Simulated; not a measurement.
# SrGaGe(100) (P-6m2 bulk, slab 10 Å thick): what a tunnelling microscope would see, part 2 of 2

Aim: relax SrGaGe(100) (P-6m2 bulk, slab 10 Å thick), then simulate its STM images at several biases.

DFT PBE, scalar-relativistic, plane waves, PAW. Earlier steps stand in the parts before.

**3. Densities by energy window**

The windows are in eV from the zero of bias; a denser mesh resolves them.

input.yaml

```yaml
crystal:
  lattice:
    - [4.26940621, 0.0, 0.0]
    - [0.0, 4.7116895, 0.0]
    - [0.0, 0.0, 26.8597714246]
  atoms:
    - { symbol: Sr, position: [0.5, 0.0, 0.3164583892] }
    - { symbol: Ga, position: [0.0, 0.5, 0.3623437919] }
    - { symbol: Ge, position: [0.5, 0.5, 0.4082291946] }
    - { symbol: Sr, position: [0.0, 0.0, 0.4541145973] }
    - { symbol: Ga, position: [0.5, 0.5, 0.5016623514] }
    - { symbol: Ge, position: [0.0, 0.5, 0.5498414935] }
    - { symbol: Sr, position: [0.5, 0.0, 0.5991051958] }
    - { symbol: Ga, position: [0.0, 0.5, 0.6473275616] }
    - { symbol: Ge, position: [0.5, 0.5, 0.6947969633] }
basis:
  ecutwfc: 420.0
  fft_grid_basis: typed
kpoints:
  mp_grid: { grid: [14, 13, 1] }
hamiltonian:
  xc: pbe
  pseudopotentials: { kind: paw }
scf:
  occupations: { method: gaussian, width: 0.1 }
output:
  forces: true
  eigenvalues: true
  band_densities:
    - { e_range: [-2.0, -1.0] }
    - { e_range: [-1.0, -0.5] }
    - { e_range: [-0.5, -0.25] }
    - { e_range: [-0.25, 0.0] }
    - { e_range: [0.0, 0.25] }
    - { e_range: [0.25, 0.5] }
    - { e_range: [0.5, 1.0] }
    - { e_range: [1.0, 1.5] }
  band_residual_tolerance: 1.0e-05
  write_potential: true
  elf: true
  write_density: true
  volumetric_format: npy
efield:
  axis: 3
  dipole_correction: true
  ramp_width: 0.04
checkpoint:
  read: start.run
  write: ck
  compress: false
  write_wavefunctions: false
  write_every: 100000
```

The run is started by

```console
$ dft run input.yaml --threads 1 --pin off --max-ram 2211MiB --backend cpu --events-out ev --progress --plain --runs-dir out
```

Output:

```text
Warning: RAYON_NUM_THREADS=1 ignored (pool sized by the plan → 1); use --threads N
Engine: dft, aarch64-unknown-linux-gnu
Pseudopotentials: kind: paw
Pseudopotential: Sr, paw, valence charge 10, recommended cutoff 420 eV (normal), Sr.paw
Pseudopotential: Ga, paw, valence charge 13, recommended cutoff 420 eV (normal), Ga.paw
Pseudopotential: Ge, paw, valence charge 14, recommended cutoff 420 eV (normal), Ge.paw
Functional definition: PBE
  parameter kappa = 0.804
  parameter beta = 0.06672455060314922
  exchange = pbe_x(kappa = kappa, mu = beta*pi^2/3)
  correlation = pbe_c(beta = beta)
Crystal: 9 atoms, lattice volume = 540.314 Å³
Basis set: ecut = 420 eV, 10589 PW (Γ), exchange–correlation on 60×64×360 points (8 copies of the dense FFT grid, shifted against one another)
Bands: 67, of which v1, the nominal top of the filled ones, is band 56 counted from 1 (55 counted from 0)
Symmetry: 4 space group operations
Space group: Pmm2 (ITA 25), of the structure as read, at distance tolerance 8.1e-5 Å
k-points: 56 of 182
Non-local potential: Sr, projectors of the file, l = 0: 3, l = 1: 2, l = 2: 2
Non-local potential: Ga, projectors of the file, l = 0: 2, l = 1: 2, l = 2: 3, l = 3: 1
Non-local potential: Ge, projectors of the file, l = 0: 2, l = 1: 2, l = 2: 3, l = 3: 1
PAW form: soft (Blöchl's): semilocal exchange-correlation on the pseudo side does not see the compensation charge
PAW one-centre angular grid: Sr, 110 points (default); XC on 64 Gauss nodes
PAW one-centre angular grid: Ga, 590 points (default); XC on 64 Gauss nodes
PAW one-centre angular grid: Ge, 590 points (default); XC on 64 Gauss nodes
Initial density: read from a saved state, or passed on in memory by an earlier SCF of this step, an earlier step, the calling program or the single point that the run made first
Initial wavefunctions: pseudopotential atomic-orbital guess
Functional: x = pbe(κ = 0.804, μ = 0.2195149727645171), c = pbe(β = 0.06672455060314922)
iter 1 solved again at ethr=4.08e-5 eV; its pass at ethr=3.10e-3 eV (dr2=4.53e-2 eV) is discarded
SCF iter   1: F=—  HF=-34869.112116 eV  |F-HF|=—  |Δ(HF+E_count)|=         —  Δρ=4.14e-4  dr2=2.62e-2  ethr=4.08e-5  p=-0.323 e·Å  D=-1.08e-1 V/Å  ΔV_dip=2.91 eV  dr2_dipole=1.32e-2  V_vac-E_F(+/−)=5.14/2.23 eV  ⟨swp⟩=2.9  Hψ=26776  notcnv=0
efield: sawtooth ramp at fractional position 0.9800 (handed on by an earlier solve), width 0.0400; the density the first Hamiltonian is built on has a dipole p = -0.323 e·Å; the dipole correction subtracts the counter field D = -1.08e-1 V/Å, which shifts the + side's vacuum level by +2.91 eV against the − side's; the planar-averaged density in the ramp window peaks in size at 8.4e-6 e/Å³
preconditioner: auto → LDOS  [metal: Δε(μ)=0.005 eV  Ē_g=13.612 eV  σ=0.100 eV  W_gap=0.03  n_scr=88 (ndim 8)  ℏωp=13.8 eV  f_vac=0.512  D(μ)=3.52/eV (n_scr^D=8)  β→1.0]
SCF iter   2: F=—  HF=-34869.111007 eV  |F-HF|=—  |Δ(HF+E_count)|=   1.11e-3  Δρ=1.40e-4  dr2=5.77e-4  ethr=2.36e-5  p=-0.325 e·Å  D=-1.09e-1 V/Å  ΔV_dip=2.93 eV  dr2_dipole=1.62e-4  V_vac-E_F(+/−)=5.16/2.24 eV  ⟨swp⟩=1.0  Hψ=3754  notcnv=0
SCF iter   3: F=—  HF=-34869.111016 eV  |F-HF|=—  |Δ(HF+E_count)|=   9.36e-6  Δρ=7.59e-5  dr2=9.20e-5  ethr=5.20e-7  p=-0.325 e·Å  D=-1.09e-1 V/Å  ΔV_dip=2.92 eV  dr2_dipole=9.12e-6  V_vac-E_F(+/−)=5.16/2.24 eV  ⟨swp⟩=2.0  Hψ=6701  notcnv=0
SCF iter   4: F=—  HF=-34869.111081 eV  |F-HF|=—  |Δ(HF+E_count)|=   6.41e-5  Δρ=3.14e-5  dr2=7.90e-6  ethr=8.28e-8  p=-0.325 e·Å  D=-1.09e-1 V/Å  ΔV_dip=2.92 eV  dr2_dipole=2.33e-6  V_vac-E_F(+/−)=5.16/2.24 eV  ⟨swp⟩=2.0  Hψ=6697  notcnv=0
SCF iter   5: F=—  HF=-34869.111079 eV  |F-HF|=—  |Δ(HF+E_count)|=   1.67e-6  Δρ=9.37e-6  dr2=6.49e-7  ethr=7.12e-9  p=-0.325 e·Å  D=-1.09e-1 V/Å  ΔV_dip=2.92 eV  dr2_dipole=2.02e-8  V_vac-E_F(+/−)=5.16/2.24 eV  ⟨swp⟩=2.0  Hψ=6715  notcnv=0
SCF iter   6: F=-34869.111079 eV  HF=-34869.111079 eV  |F-HF|=2.66e-8  |Δ(HF+E_count)|=   7.60e-8  Δρ=3.49e-6  dr2=9.51e-8  ethr=9.01e-11  p=-0.324 e·Å  D=-1.09e-1 V/Å  ΔV_dip=2.92 eV  dr2_dipole=1.07e-8  V_vac-E_F(+/−)=5.16/2.24 eV  ⟨swp⟩=27.7  Hψ=41360  notcnv=0
SCF 1 converged in 6 iterations: F = -34869.111079 eV  dr2 = 9.51e-8
  Residual-converged pass: ⟨swp⟩=1.1  Hψ=3991  notcnv=0  max |occ|·‖R‖ = 7.1e-9 eV (tolerance 1.0e-8 eV)  dr2=9.51e-8  dr2_onsite=4.66e-8  max |Δocc| = 6.0e-11
NSCF: frozen V_eff on 21 k-points
efield: sawtooth ramp at fractional position 0.9800 (kept from the solve that this one continues, or follows in the run), width 0.0400; the density the first Hamiltonian is built on has a dipole p = -0.324 e·Å; the dipole correction subtracts the counter field D = -1.09e-1 V/Å, which shifts the + side's vacuum level by +2.92 eV against the − side's; the planar-averaged density in the ramp window peaks in size at 8.5e-6 e/Å³
WARN: The output density's exchange-correlation potential varies sharply where the density is thin. Do not read a vacuum level from v_tot or v_xc, or from such a field of the output density. On a cell that repeats whose density bears no net charge and no dipole along the vacuum's axis use v_es (v_loc + v_h of the components); under efield.dipole_correction with no amplitude use v_es + v_field, which holds any external_charges[].barrier, or the levels of the report's work_function block, which leave it out; under a non-zero efield.amplitude the vacuum is tilted and has no level; on a cell that repeats and bears such a dipole with no correction it is tilted too, and efield.dipole_correction with no amplitude gives each side of its ramp a level where efield: is served; in a cell that repeats whose density bears a net charge (total_charge, or a fill off its count) it is curved and has none; of a slab under crystal.periodic whose density bears no net charge use v_es, which has a level on each side, short of where the two are joined; of another it falls or rises all the way out and has none; of a slab beside external_charges read slab_vacuum_level instead, which it has where they leave it neutral. The grid or the basis barely resolves most such structure, and the values can differ between equally converged runs; as a rule a tighter scf.convergence.dr2_threshold does not remove it. Where the density itself ripples (under the LDA too) a higher basis.ecutwfc lessens it. The files hold the spikes' plane waves up to the density's cutoff. Files: v_tot_of_output_density and the like, and their columns of v_z.tsv (output.write_potential); v_xc_of_output_density and the like, and their columns of v_comp_z.tsv (output.write_potential_components). Measured: with its Gaussian average of σ = 0.25 Å subtracted twice, the exchange-correlation potential is over 0.1 eV at 121 of the grid points where the equally averaged density (valence and model cores) is under 1e-3 e/Å³, and 0.354 eV at the most among them, at an averaged density of 2.9e-8 e/Å³. The input density's (outcome.potential() and, of a run that writes arrays, v_tot and v_xc) is over 0.1 eV, so measured, at 50 points of its own thin density, 0.212 eV at the most. See output.write_potential in the manual, Limitations
SCF converged after 6 iterations
Free energy (F): -34869.111079 eV
Harris-Foulkes:  -34869.111079 eV  (|F-HF|=2.66e-8)
Internal energy: -34869.092673 eV  (E = F + TS)
E sigma→0 (E₀):  -34869.101876 eV
Entropy (-TS):   -0.018406 eV (-2.045 meV/atom)
Fermi energy:    1.598082 eV
Dipole field:    D = -0.108587 V/Å  (p = -0.324236 e·Å, saw-weighted, corrected)
Work function:   Φ+ = 5.1557 eV   Φ− = 2.2390 eV
Levels:          The Fermi level and band energies are counted from a zero that moves with the ramp; work functions are not
--- Per-component energies (eV) ---
  E_band       = -1622.870561
  E_kinetic    = 1410.203149
  E_local      = -97981.241775  (includes V_loc(G=0)·N_el)
  E_nonlocal   = 3122.994839
  E_hartree    = 47472.752824
  E_xc         = -951.963807
  E_vxc        = -850.731002  (∫ρ·V_xc dr)
  E_paw        = -20097.305896  (= ΣΔE_a)
  E_vpaw       = -2272.509336  (= ΣTr[D̂ρ^β])
  E_aug_tail   = 0.000520  (compensation charges beyond the density's cutoff)
  E_efield     = 0.017604  (sawtooth field / dipole correction)
  E_vefield    = 2.905932  (∫n·V_field dr)
  E_ewald      = 32155.449868
  E_smearing   = -0.018406  (= −TS)
  E_closure    = -0.000000  (closes the sum)
  Σ components = -34869.111079   (vs F -34869.111079, Δ=0.00e0)
--- Forces (eV/Å), atoms counted from 1 ---
  atom   1  Sr     0.00000000     0.00000000     0.38903807
  atom   2  Ga     0.00000000     0.00000000    -1.09291058
  atom   3  Ge     0.00000000     0.00000000     0.50914941
  atom   4  Sr     0.00000000     0.00000000     0.15396071
  atom   5  Ga     0.00000000     0.00000000     0.04017779
  atom   6  Ge     0.00000000     0.00000000    -0.01600296
  atom   7  Sr     0.00000000     0.00000000     0.00700671
  atom   8  Ga     0.00000000     0.00000000     0.02751595
  atom   9  Ge     0.00000000     0.00000000    -0.01792996
  max |Σ_I F_I| component: 5.15e-6 eV/Å
--- Band table (eV; the first three rows and the last of 56) ---
  k-point 0: bands = ["-34.9353", "-33.8723", "-33.8612", "-22.7469", "-22.7453", "-22.7091", "-22.7035", "-22.6962", "-22.5329", "-22.5322", "-22.4919", "-22.4870", "-22.4868", "-22.2115", "-22.1848", "-22.1825", "-22.1433", "-22.1350", "-17.0188", "-16.9127", "-16.8152", "-15.9513", "-15.9309", "-15.8796", "-15.8730", "-15.8594", "-15.8571", "-13.2124", "-13.2008", "-13.1941", "-13.1699", "-13.1515", "-13.1194", "-13.0905", "-13.0471", "-13.0262", "-13.0248", "-12.7755", "-12.7480", "-12.7220", "-12.7152", "-12.6835", "-8.5319", "-7.7906", "-6.8514", "-4.2846", "-2.5824", "-0.6848", "-0.1633", "0.0321", "0.3461", "0.3509", "0.9364", "1.1291", "1.3160", "1.4484", "1.9627", "2.0297", "2.2708", "3.0527", "3.5559", "3.8553", "3.9237", "4.0500", "4.8995", "5.0535", "5.0613"]
  k-point 1: bands = ["-34.9353", "-33.8722", "-33.8611", "-22.7469", "-22.7453", "-22.7091", "-22.7035", "-22.6962", "-22.5329", "-22.5322", "-22.4919", "-22.4870", "-22.4868", "-22.2115", "-22.1848", "-22.1825", "-22.1433", "-22.1350", "-17.0183", "-16.9156", "-16.8151", "-15.9504", "-15.9354", "-15.8790", "-15.8727", "-15.8610", "-15.8591", "-13.2125", "-13.2005", "-13.1942", "-13.1701", "-13.1512", "-13.1192", "-13.0906", "-13.0469", "-13.0265", "-13.0245", "-12.7754", "-12.7482", "-12.7220", "-12.7152", "-12.6833", "-8.5093", "-7.7767", "-6.8484", "-4.2612", "-2.5633", "-0.7021", "-0.1779", "-0.1392", "0.1955", "0.3519", "0.9843", "1.1366", "1.1658", "1.4778", "2.0334", "2.1659", "2.3811", "3.0948", "3.3812", "3.6344", "4.0762", "4.2105", "4.7427", "4.8834", "4.9325"]
  k-point 2: bands = ["-34.9351", "-33.8720", "-33.8609", "-22.7469", "-22.7452", "-22.7091", "-22.7034", "-22.6963", "-22.5329", "-22.5322", "-22.4920", "-22.4870", "-22.4866", "-22.2114", "-22.1849", "-22.1825", "-22.1433", "-22.1350", "-17.0169", "-16.9235", "-16.8147", "-15.9497", "-15.9462", "-15.8779", "-15.8719", "-15.8717", "-15.8582", "-13.2127", "-13.1997", "-13.1946", "-13.1706", "-13.1506", "-13.1189", "-13.0908", "-13.0464", "-13.0270", "-13.0239", "-12.7751", "-12.7488", "-12.7223", "-12.7150", "-12.6828", "-8.4454", "-7.7381", "-6.8398", "-4.1946", "-2.5075", "-0.8667", "-0.3929", "-0.2183", "-0.1174", "0.3536", "0.8596", "1.0983", "1.1599", "1.5566", "2.0825", "2.3405", "2.7164", "2.8360", "3.2033", "3.7866", "4.1496", "4.2364", "4.5965", "4.6611", "4.7066"]
  k-point 55: bands = ["-34.9295", "-33.8654", "-33.8549", "-22.7479", "-22.7449", "-22.7094", "-22.7009", "-22.6971", "-22.5350", "-22.5295", "-22.4928", "-22.4873", "-22.4850", "-22.2093", "-22.1855", "-22.1827", "-22.1454", "-22.1332", "-16.9993", "-16.9450", "-16.9182", "-15.9872", "-15.9834", "-15.9731", "-15.8961", "-15.8954", "-15.8769", "-13.2124", "-13.2109", "-13.1683", "-13.1628", "-13.1555", "-13.1067", "-13.0701", "-13.0526", "-13.0245", "-13.0225", "-12.7729", "-12.7471", "-12.7390", "-12.6881", "-12.6733", "-7.1775", "-6.7662", "-5.6520", "-4.8462", "-4.5521", "-3.9718", "-1.1987", "-0.6499", "-0.3418", "-0.0987", "0.2972", "0.6079", "0.6525", "1.1429", "1.5358", "1.5736", "3.0778", "3.2822", "3.4900", "3.6628", "4.1963", "5.0781", "5.5234", "5.5297", "5.8221"]
--- Band densities, each state counted as filled ---
  window                                       electrons  max residual (eV)  cut levels
  e_range: [-2, -1]                             4.835165             3.1e-9           0
  e_range: [-1, -0.5]                           2.450549             3.5e-9           0
  e_range: [-0.5, -0.25]                        2.087912             3.4e-9           0
  e_range: [-0.25, 0]                           0.890110             4.7e-9           0
  e_range: [0, 0.25]                            0.978022             5.0e-6           0
  e_range: [0.25, 0.5]                          1.021978             3.5e-6           0
  e_range: [0.5, 1]                             2.868132             3.4e-6           0
  e_range: [1, 1.5]                             2.604396             3.4e-6           0
```

Run time: 16 min. Hardware: 1 thread of Arm Neoverse N1, shared host; peak memory 1.5 GiB.

From the log: work function 5.16 eV (top face), 2.24 eV (bottom face); dipole along +c -0.324 e·Å per cell.

band_densities.tsv:

```
# window	n_electrons	max_residual_ev	n_cut_levels
# fermi_ev = 1.598082
# range_zeros_ev = 1.598082
# range_zeros_ev: from where a range's energies are measured, in spin up and in spin down where the run solves two channels
e_range_-2_-1	4.835165	3.131e-9	0
e_range_-1_-0.5	2.450549	3.465e-9	0
e_range_-0.5_-0.25	2.087912	3.439e-9	0
e_range_-0.25_0	0.890110	4.727e-9	0
e_range_0_0.25	0.978022	4.960e-6	0
e_range_0.25_0.5	1.021978	3.504e-6	0
e_range_0.5_1	2.868132	3.355e-6	0
e_range_1_1.5	2.604396	3.424e-6	0
```

**4. Simulated images**

Simulated STM (Tersoff–Hamann, s-wave tip, no tip–sample forces).

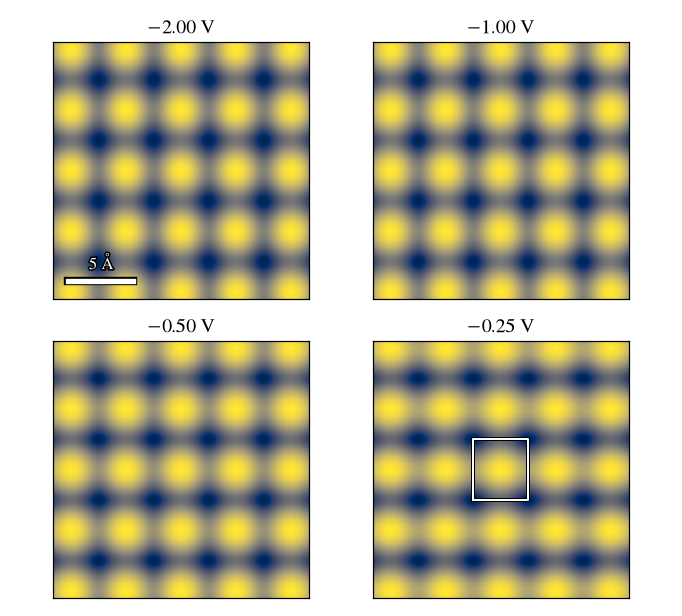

Constant-current images of SrGaGe(100) (P-6m2 bulk, slab 10 Å thick) at 4 sample biases, each on its own colour scale; the last shows the surface cell.

> How do the images change with bias?

```
   bias  set point (e/Å³)  corrugation  brightest over
−2.00 V        2.1 × 10⁻⁵        76 pm    top Ge atoms
−1.00 V        2.0 × 10⁻⁵        82 pm    top Ge atoms
−0.50 V        1.5 × 10⁻⁵        86 pm    top Ge atoms
−0.25 V        3.3 × 10⁻⁶        73 pm    top Ge atoms
```

The slab has states at the Fermi level, though not all of them need reach the top face. Its work function (top face) is 5.16 eV.

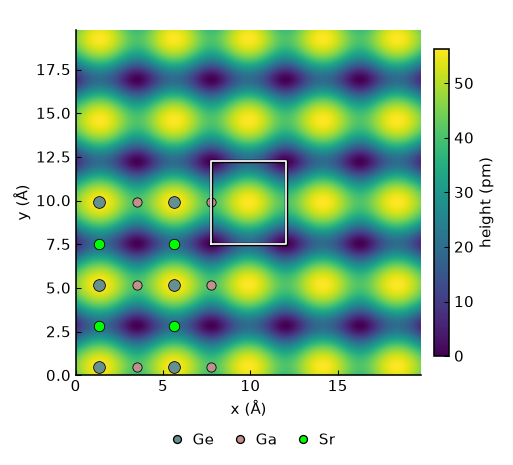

Constant-current image at a set point of 9.6 × 10⁻⁷ e/Å³, bias −0.25 V (filled states); exposed atoms are drawn over one corner and one cell is outlined.

The brightest spots lie over the top Ge atoms; the darkest points are over hollow sites. The corrugation is 56 pm at a mean tip height of 4.5 Å.

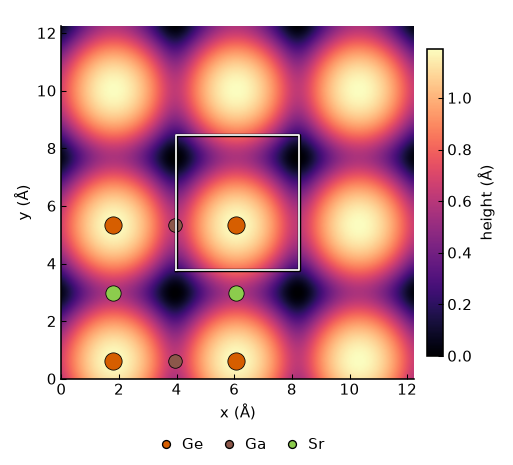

Constant-current image at a set point of 2.7 × 10⁻⁴ e/Å³, bias −2.00 V (filled states); exposed atoms are drawn over one corner and one cell is outlined.

The brightest spots lie over the top Ge atoms; the darkest points are over hollow sites. The corrugation is 1.2 Å at a mean tip height of 2.9 Å.

**5. More from the same densities**

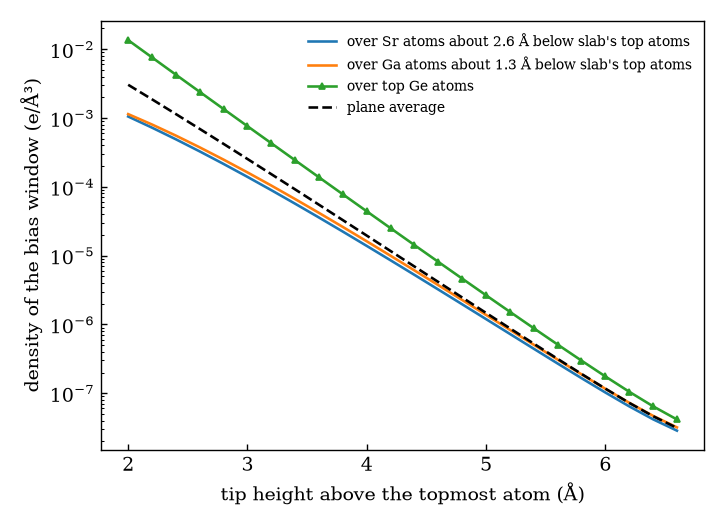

Approach curves over SrGaGe(100) (P-6m2 bulk, slab 10 Å thick) at a sample bias of −1.00 V.

> How fast does the current decay, and what apparent barrier height does that imply?

Near 4 Å the plane average falls as exp(−2.58 z/Å), a factor of 13 per ångström, which gives an apparent barrier of 6.4 eV (0.952 eV Å² times the slope squared). The vacuum level lies 5.16 eV above zero bias.

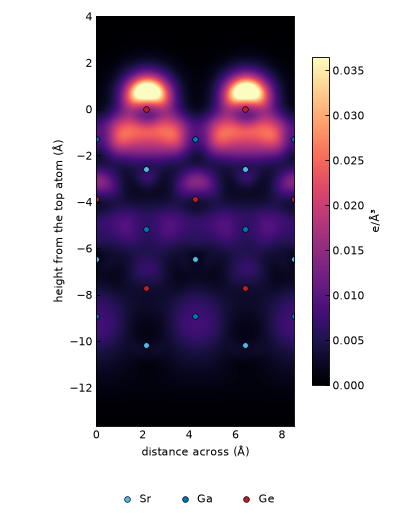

Density of all states between −0.50 and −0.25 eV from the Fermi level in SrGaGe(100) (P-6m2 bulk, slab 10 Å thick): side view, averaged along the second cell vector.

The density is that of the smooth PAW orbitals, smoothed near the nuclei.

> How is this energy window spread over the atomic planes?

The window holds 2.1 states per cell. Shares by plane, top to bottom: Ge 32 %, Ga 21 %, Sr 9 %, Ge 7 %, Ga 8 %, Sr 5 %, Ge 4 %, Ga 5 %, Sr 8 %. These are surface states or resonances of the top face.

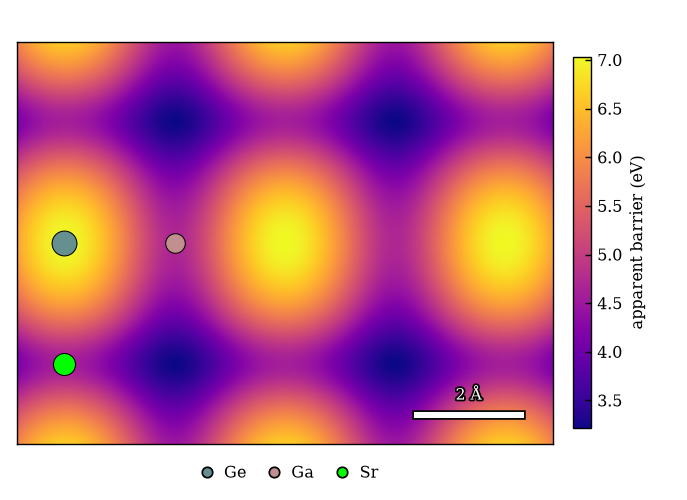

Map of the apparent barrier height, 0.952 eV Å² × (d ln I/dz)², 3.4 Å above SrGaGe(100) (P-6m2 bulk, slab 10 Å thick) at −0.25 V; lighter colours are higher.

> Where is the apparent barrier highest and lowest, and over what range?

It is highest, 7.0 eV, over the top Ge atoms, and lowest, 3.2 eV, over hollow sites. The vacuum level lies 5.16 eV above zero bias.

**6. What came out**

The summary covers parts 1 to 2.

```
                            quantity         value
             work function, top face       5.16 eV
         gap of the slab on its mesh  none (metal)
corrugation at −0.25 V, tip 4.5 Å up         56 pm
corrugation at −2.00 V, tip 2.9 Å up         1.2 Å
```

**Reading.** At −0.25 V the brightest spots lie over the top Ge atoms; the darkest points are over hollow sites. At −2.00 V the brightest spots lie over the top Ge atoms; the darkest points are over hollow sites. The model has an s-wave tip and no tip-sample forces.
